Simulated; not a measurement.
# C2H10Al2O2: one molecule under many settings, part 2 of 2

Gaussian basis; the settings change from run to run. The steps go on from the part before.

**7. wB97X-V/cc-pVTZ**

Options: charge -1, multiplicity 2, a point charge of -1.00 e beside it, high accuracy.

in.yaml reads:

```yaml
crystal:
  periodic: [false, false, false]
  atoms:
    - {symbol: C, position_ang: [-1.364800, 2.043873, -0.574036]}
    - {symbol: Al, position_ang: [-0.817248, 0.997998, 0.978624]}
    - {symbol: O, position_ang: [0.989066, 0.547907, 0.989996]}
    - {symbol: Al, position_ang: [0.818491, -1.263513, 0.596039]}
    - {symbol: C, position_ang: [1.370155, -1.737542, -1.213755]}
    - {symbol: O, position_ang: [-0.987393, -0.820261, 0.627017]}
    - {symbol: H, position_ang: [-0.911829, 1.680622, -1.501899]}
    - {symbol: H, position_ang: [-1.081000, 3.095768, -0.465446]}
    - {symbol: H, position_ang: [-2.451412, 2.030190, -0.712402]}
    - {symbol: H, position_ang: [-1.246777, 1.382791, 2.459834]}
    - {symbol: H, position_ang: [1.569231, 0.849098, 1.689814]}
    - {symbol: H, position_ang: [1.271007, -2.097931, 1.870997]}
    - {symbol: H, position_ang: [1.033040, -1.007822, -1.956672]}
    - {symbol: H, position_ang: [0.981279, -2.716195, -1.515534]}
    - {symbol: H, position_ang: [2.460295, -1.800898, -1.293723]}
    - {symbol: H, position_ang: [-1.632104, -1.184105, 0.021157]}
basis:
  gaussian: {orbitals: cc-pVTZ, point_charges: [{charge: -1.00, position_ang: [5.101, 0.651, 0.399]}]}
total_charge: -1
magnetization: {spin_polarized: true, initial_magnetization: 1}
hamiltonian: {xc: {name: wB97X-V}}
accuracy: high
output: {forces: true}
```

Launch:

```bash
$ dft run in.yaml --threads 4 --pin off --events-out ev --progress --plain --max-ram 11315MiB
```

What it wrote, cut to the lines that bear on the results:

```text
Functional definition: wB97X-V
  name "wB97X-V"
  cite "Mardirossian & Head-Gordon, Phys. Chem. Chem. Phys. 16, 9904 (2014) doi:10.1039/C3CP54374A"
  cite "Becke, J. Chem. Phys. 107, 8554 (1997) doi:10.1063/1.475007"
  cite "Vydrov & Van Voorhis, J. Chem. Phys. 133, 244103 (2010) doi:10.1063/1.3521275"
[...]
      + integral(e_c_pw_opposite_spin*poly(b97_u_opposite, cos0, cos1)) + vv10(b, c)
6004 factors; integrals over basis functions are off by at most 2.5e-8 eV
712 factors; integrals over basis functions are off by at most 2.4e-9 eV
[...]
mean field -19525.58209947 eV, -717.5519072408 hartree, gradient 6.7e-8 eV, S^2 0.750895; 6 other end points of the search recorded, 0 dependent functions left out
[...]
reference -19525.58209948 eV, -717.5519072410 hartree; 33, 32 occupied and 295, 296 virtual orbitals, 6004 factors
Total energy: -19525.58209948 eV, -717.5519072410 hartree
[...]
Atom 6 at    -0.911829     1.680622    -1.501899 Å, force     0.031585    -0.118373    -0.031334 eV/Å
Atom 7 at    -1.081000     3.095768    -0.465446 Å, force     0.094815     0.387658    -0.118201 eV/Å
Atom 8 at    -2.451412     2.030190    -0.712402 Å, force     0.133425    -0.152086     0.029378 eV/Å
Atom 9 at    -1.246777     1.382791     2.459834 Å, force     0.165017     0.414754     0.375262 eV/Å
Atom 10 at     1.569231     0.849098     1.689814 Å, force     0.228366     0.002409    -0.277194 eV/Å
Atom 11 at     1.271007    -2.097931     1.870997 Å, force     0.205491    -0.160311     0.217780 eV/Å
Atom 12 at     1.033040    -1.007822    -1.956672 Å, force    -0.100583     0.044824     0.028084 eV/Å
Atom 13 at     0.981279    -2.716195    -1.515534 Å, force    -0.142595    -0.006394    -0.017965 eV/Å
Atom 14 at     2.460295    -1.800898    -1.293723 Å, force     0.153770     0.068680    -0.028684 eV/Å
Atom 15 at    -1.632104    -1.184105     0.021157 Å, force    -1.205294    -0.465431    -0.777710 eV/Å
Dipole moment:     1.578847     0.366332    -0.064286 e Å
```

It took 4.7 min on 4 threads of Arm Neoverse V2, shared host; peak memory 5.2 GiB.

Largest force 1.796 eV/Å, ⟨S²⟩ 0.751.

**8. r2SCAN0/aug-pcseg-2**

Set apart from the defaults: D3(BJ) with three-body dispersion.

in.yaml: that of step 7 with these lines changed.

```diff
@@ -20,7 +20,3 @@
 basis:
-  gaussian: {orbitals: cc-pVTZ, point_charges: [{charge: -1.00, position_ang: [5.101, 0.651, 0.399]}]}
-total_charge: -1
-magnetization: {spin_polarized: true, initial_magnetization: 1}
-hamiltonian: {xc: {name: wB97X-V}}
-accuracy: high
-output: {forces: true}
+  gaussian: {orbitals: aug-pcseg-2}
+hamiltonian: {xc: {name: r2SCAN0}, dispersion: d3bjatm}
```

The command is unchanged.

What it wrote, cut to the lines that bear on the results:

```text
Functional definition: r2SCAN0
  name "r2SCAN0"
  cite "Bursch, Neugebauer, Ehlert & Grimme, J. Chem. Phys. 156, 134105 (2022) doi:10.1063/5.0086040"
  cite "Furness, Kaplan, Ning, Perdew & Sun, J. Phys. Chem. Lett. 11, 8208 (2020) doi:10.1021/acs.jpclett.0c02405"
  cite "Furness, Kaplan, Ning, Perdew & Sun, J. Phys. Chem. Lett. 11, 9248 (2020) doi:10.1021/acs.jpclett.0c03077"
  parent r2scan
[...]
2092 factors; their error is unknown
[...]
mean field -19528.05485899 eV, -717.6427794770 hartree, gradient 2.8e-5 eV, S^2 0.000000; 0 other end points of the search recorded, 0 dependent functions left out
reference -19528.05488371 eV, -717.6427803853 hartree; 32, 32 occupied and 482, 482 virtual orbitals, 2092 factors
Total energy: -19528.17568135 eV, -717.6472196167 hartree
```

Wall time 25 s (4 threads of Arm Neoverse V2, shared host); peak memory 2.1 GiB.

**9. wB97X/def2-SVPD**

Set apart from the defaults: atoms shaken by 0.08 Å.

in.yaml reads:

```yaml
crystal:
  periodic: [false, false, false]
  atoms:
    - {symbol: C, position_ang: [-1.425014, 2.030852, -0.577379]}
    - {symbol: Al, position_ang: [-0.805661, 1.055307, 1.031484]}
    - {symbol: O, position_ang: [0.964930, 0.636068, 1.007157]}
    - {symbol: Al, position_ang: [0.747760, -1.349175, 0.480606]}
    - {symbol: C, position_ang: [1.303654, -1.871107, -1.157253]}
    - {symbol: O, position_ang: [-1.113644, -0.601880, 0.643320]}
    - {symbol: H, position_ang: [-0.817488, 1.660052, -1.417801]}
    - {symbol: H, position_ang: [-1.094181, 2.966674, -0.536157]}
    - {symbol: H, position_ang: [-2.449470, 1.942987, -0.707603]}
    - {symbol: H, position_ang: [-1.228618, 1.388430, 2.436449]}
    - {symbol: H, position_ang: [1.764286, 0.888984, 1.643377]}
    - {symbol: H, position_ang: [1.217999, -2.019623, 1.944083]}
    - {symbol: H, position_ang: [0.973094, -1.086925, -1.944499]}
    - {symbol: H, position_ang: [0.990610, -2.778787, -1.525416]}
    - {symbol: H, position_ang: [2.370364, -1.781450, -1.387799]}
    - {symbol: H, position_ang: [-1.618442, -1.231548, -0.014032]}
basis:
  gaussian: {orbitals: def2-SVPD}
hamiltonian: {xc: {name: wB97X}}
```

The command is unchanged.

What it wrote, cut to the lines that bear on the results:

```text
Functional definition: wB97X
  name "wB97X"
  cite "Chai & Head-Gordon, J. Chem. Phys. 128, 084106 (2008) doi:10.1063/1.2834918"
  cite "Becke, J. Chem. Phys. 107, 8554 (1997) doi:10.1063/1.475007"
[...]
  # The coefficients of nought are those of the uniform gas.
[...]
      + exact_x_lr(omega)
[...]
      + integral(e_c_pw_opposite_spin*poly(b97_u_opposite, 1, cos1, cos2, cos3, cos4))
1824 factors; their error is unknown
774 factors; integrals over basis functions are off by at most 4.3e-6 eV
[...]
mean field -19518.28041952 eV, -717.2835754518 hartree, gradient 5.8e-5 eV, S^2 0.000000; 0 other end points of the search recorded, 0 dependent functions left out
reference -19518.28036002 eV, -717.2835732653 hartree; 32, 32 occupied and 182, 182 virtual orbitals, 1824 factors
Total energy: -19518.28036002 eV, -717.2835732653 hartree
```

Run time: 11 s. Hardware: 4 threads of Arm Neoverse V2, shared host.

**10. revPBE/def2-mTZVPP**

This run has D3(BJ) dispersion.

in.yaml reads:

```yaml
crystal:
  periodic: [false, false, false]
  atoms:
    - {symbol: C, position_ang: [-1.364800, 2.043873, -0.574036]}
    - {symbol: Al, position_ang: [-0.817248, 0.997998, 0.978624]}
    - {symbol: O, position_ang: [0.989066, 0.547907, 0.989996]}
    - {symbol: Al, position_ang: [0.818491, -1.263513, 0.596039]}
    - {symbol: C, position_ang: [1.370155, -1.737542, -1.213755]}
    - {symbol: O, position_ang: [-0.987393, -0.820261, 0.627017]}
    - {symbol: H, position_ang: [-0.911829, 1.680622, -1.501899]}
    - {symbol: H, position_ang: [-1.081000, 3.095768, -0.465446]}
    - {symbol: H, position_ang: [-2.451412, 2.030190, -0.712402]}
    - {symbol: H, position_ang: [-1.246777, 1.382791, 2.459834]}
    - {symbol: H, position_ang: [1.569231, 0.849098, 1.689814]}
    - {symbol: H, position_ang: [1.271007, -2.097931, 1.870997]}
    - {symbol: H, position_ang: [1.033040, -1.007822, -1.956672]}
    - {symbol: H, position_ang: [0.981279, -2.716195, -1.515534]}
    - {symbol: H, position_ang: [2.460295, -1.800898, -1.293723]}
    - {symbol: H, position_ang: [-1.632104, -1.184105, 0.021157]}
basis:
  gaussian: {orbitals: def2-mTZVPP}
hamiltonian: {xc: {name: revPBE}, dispersion: d3bj}
output: {forces: true}
```

Launched as before.

What it wrote, cut to the lines that bear on the results:

```text
Functional definition: revPBE
  name "revPBE"
  cite "Zhang & Yang, Phys. Rev. Lett. 80, 890 (1998) doi:10.1103/PhysRevLett.80.890"
  cite "Perdew, Burke & Ernzerhof, Phys. Rev. Lett. 77, 3865 (1996) doi:10.1103/PhysRevLett.77.3865"
[...]
1712 factors; their error is unknown
[...]
mean field -19527.55006262 eV, -717.6242285523 hartree, gradient 1.1e-5 eV, S^2 0.000000; 0 other end points of the search recorded, 0 dependent functions left out
[...]
reference -19527.55013441 eV, -717.6242311907 hartree; 32, 32 occupied and 148, 148 virtual orbitals, 1712 factors
Total energy: -19528.35121561 eV, -717.6536703819 hartree
Atom 0 at    -1.364800     2.043873    -0.574036 Å, force     0.005518    -0.015182     0.000326 eV/Å
Atom 1 at    -0.817248     0.997998     0.978624 Å, force    -0.320920     0.413857     0.234986 eV/Å
[...]
Atom 6 at    -0.911829     1.680622    -1.501899 Å, force     0.107572    -0.081884    -0.235456 eV/Å
Atom 7 at    -1.081000     3.095768    -0.465446 Å, force     0.065412     0.271182     0.008590 eV/Å
Atom 8 at    -2.451412     2.030190    -0.712402 Å, force    -0.270370     0.005282    -0.052168 eV/Å
Atom 9 at    -1.246777     1.382791     2.459834 Å, force    -0.039914     0.031855     0.134169 eV/Å
Atom 10 at     1.569231     0.849098     1.689814 Å, force     0.331826     0.167342     0.429905 eV/Å
Atom 11 at     1.271007    -2.097931     1.870997 Å, force     0.037787    -0.075737     0.115971 eV/Å
Atom 12 at     1.033040    -1.007822    -1.956672 Å, force    -0.078334     0.175291    -0.191980 eV/Å
Atom 13 at     0.981279    -2.716195    -1.515534 Å, force    -0.091493    -0.242159    -0.094058 eV/Å
Atom 14 at     2.460295    -1.800898    -1.293723 Å, force     0.275484    -0.019287    -0.040586 eV/Å
Atom 15 at    -1.632104    -1.184105     0.021157 Å, force    -0.369724    -0.201761    -0.387974 eV/Å
Dipole moment:    -0.022938     0.009561    -0.154860 e Å
```

Wall time 2.6 s (4 threads of Arm Neoverse V2, shared host).

Largest force 0.574 eV/Å, dipole 0.75 D.

**11. All runs side by side**

| level | charge | multiplicity | geometry | functions | energy (eV) | time |
| --- | --- | --- | --- | --- | --- | --- |
| wB97X/def2-TZVP | 0 | 1 | relaxed | 258 | -19531.828 | 9.6 s |
| PBE0/def2-mTZVPP | 0 | 3 | relaxed | 180 | -19513.376 | 66 s |
| B2GP-PLYP/def2-SVPD | 0 | 1 | relaxed | 214 | -19505.897 | 7.5 s |
| r2SCAN/def2-TZVPP | 0 | 1 | relaxed | 348 | -19528.955 | 8.5 s |
| PBE-QIDH/aug-pcseg-2 | 0 | 1 | relaxed | 514 | -19514.691 | 3.6 min |
| wB97X-V/cc-pVTZ | -1 | 2 | relaxed, point charge | 328 | -19525.582 | 4.7 min |
| r2SCAN0/aug-pcseg-2 | 0 | 1 | relaxed | 514 | -19528.176 | 25 s |
| wB97X/def2-SVPD | 0 | 1 | shaken | 214 | -19518.280 | 11 s |
| revPBE/def2-mTZVPP | 0 | 1 | relaxed | 180 | -19528.351 | 2.6 s |

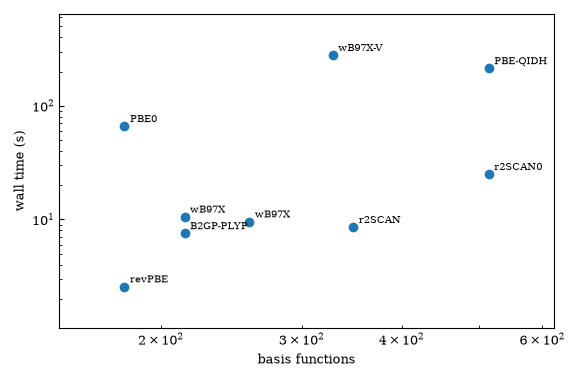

Wall time against the number of basis functions (shared host).

**12. Results**

What follows sums up all 2 parts.

| quantity | value |
| --- | --- |
| runs | 9 |
| quickest | revPBE/def2-mTZVPP, 2.6 s |
| slowest | wB97X-V/cc-pVTZ, 4.7 min |
| spread of total energies, same state and geometry | 25.9 eV |
| dipole, same state and geometry | 0.74 to 0.86 D |

What this shows: wB97X-V/cc-pVTZ took 109 times as long as revPBE/def2-mTZVPP. The jobs differ in tasks and options as well as level. Total energies at one charge and spin differ by 26 eV between levels, so only differences within one level mean anything. At the PBE0-D4/def2-TZVP geometry and in the same state, the sound runs without point charges leave forces up to 0.57 eV/Å (revPBE/def2-mTZVPP). At that geometry and state the dipole changes by 16 % between the lowest and highest value.
